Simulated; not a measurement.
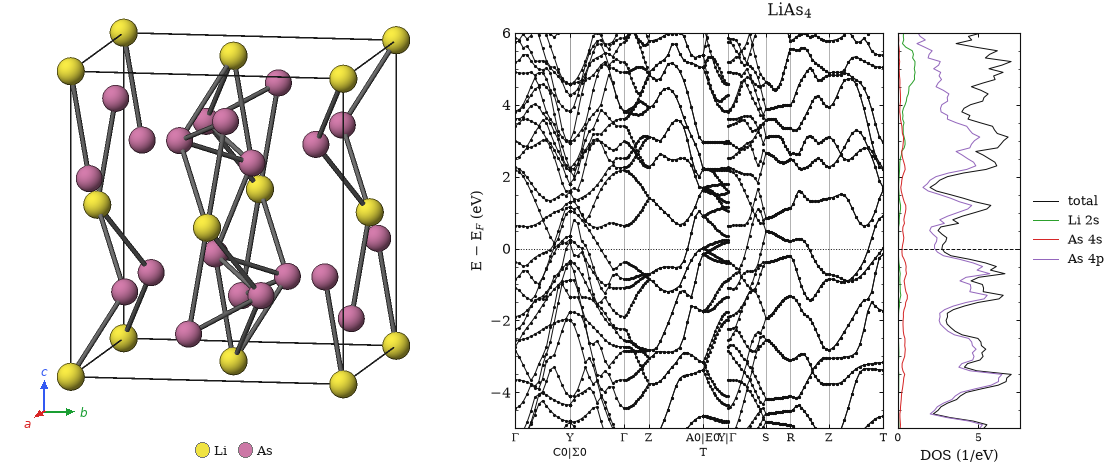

Band structure and density of states, beside the structure. Energies are counted from the Fermi level. The partial curves are projected on Löwdin-orthogonalised atomic shells.

The input:

```
crystal:
  lattice:
    - [3.6026855437, -3.6077656249, 0.0]
    - [3.6026855437, 3.6077656249, 0.0]
    - [0.0, 0.0, 8.0220478363]
  atoms:
    - { symbol: Li, position: [0.0, 0.0, 0.0] }
    - { symbol: Li, position: [0.5, 0.5, 0.5] }
    - { symbol: As, position: [0.3992457227, 0.1007542773, 0.75] }
    - { symbol: As, position: [0.9322590428, 0.0677409572, 0.6502189348] }
    - { symbol: As, position: [0.4322590428, 0.5677409572, 0.8497810652] }
    - { symbol: As, position: [0.8992457227, 0.6007542773, 0.75] }
    - { symbol: As, position: [0.1007542773, 0.3992457227, 0.25] }
    - { symbol: As, position: [0.5677409572, 0.4322590428, 0.1502189348] }
    - { symbol: As, position: [0.0677409572, 0.9322590428, 0.3497810652] }
    - { symbol: As, position: [0.6007542773, 0.8992457227, 0.25] }
basis:
  ecutwfc: 420
kpoints:
  mp_grid: { grid: [8, 8, 6] }
  band_path:
    path:
      - [[0.0, 0.0, 0.0], [-0.5, 0.5, 0.0], [-0.49929645, 0.50070355, 0.0]]
      - [[0.49929645, 0.49929645, 0.0], [0.0, 0.0, 0.0], [0.0, 0.0, 0.5], [0.49929645, 0.49929645, 0.5]]
      - [[-0.49929645, 0.50070355, 0.5], [-0.5, 0.5, 0.5], [-0.5, 0.5, 0.0]]
      - [[0.0, 0.0, 0.0], [0.0, 0.5, 0.0], [0.0, 0.5, 0.5], [0.0, 0.0, 0.5], [-0.5, 0.5, 0.5]]
    npoints: 14
hamiltonian:
  xc: pbe
  dispersion: d3bj
scf:
  occupations: { method: gaussian, width: 0.1 }
  n_extra_bands: 25
output:
  forces: true
  stress: true
  eigenvalues: true
  populations: true
  dos: { projected: true, de: 0.02, nscf_kmesh: { grid: [10, 10, 8] } }
  bader: true
  write_density: true
  write_potential: true
  elf: true
  volumetric_format: npy
```

Launched with:
```bash
dft run input.yaml --threads 1 --pin off --max-ram 2560MiB --backend cpu --events-out ev --progress --plain --runs-dir out
```

Does this material conduct, going by its bands?

A metal: 4 bands cross the Fermi level along this path.

Which states dominate at the Fermi level?

By projected weight, the states within 0.3 eV of the Fermi level are As 4p (90 %).

Which levels at Z lie nearest to the Fermi level?

At Z the nearest levels lie 0.72 eV below and 1.40 eV above the Fermi level.

What is the density of states at the Fermi level?

The density of states at the Fermi level is about 2.9 per eV and cell (mean within 0.25 eV), or 0.29 per atom.

The structure is an invented one, so it need not be a known or stable phase.

The PBE+D3(BJ) single point behind this (10 atoms in its input) took 6 min of wall time on one thread of Arm Neoverse V2, with a peak memory of 1.8 GiB. The host was shared, and the program was a development build.
